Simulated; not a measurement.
# Structure of Al₂Cu

Al₂Cu in the cubic space group Fm3̄m, a = 5.727 Å. The picture shows the structure after relaxing cell and atoms with PBEsol.

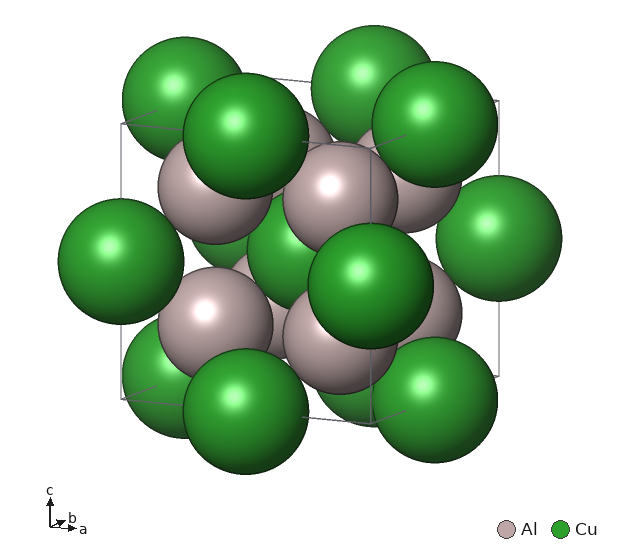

Balls are drawn so that nearest neighbours touch.

Around each Al lie four Cu, at the corners of a regular tetrahedron, 2.48 Å away. Around each Cu lie eight Al, at the corners of a regular cube, 2.48 Å away.

The conventional cell holds 4 formula units in 187.8 Å³, which makes a density of 4.16 g/cm³. The structure is taken as given: this run doesn't tell whether it is the form that the compound takes at room conditions.

Measured cost: 31 s on 1 thread of Arm Neoverse V2, shared host (cell relaxation, PBEsol, Al2Cu, 3 atoms, k-mesh 13×13×13, cutoff 420 eV).
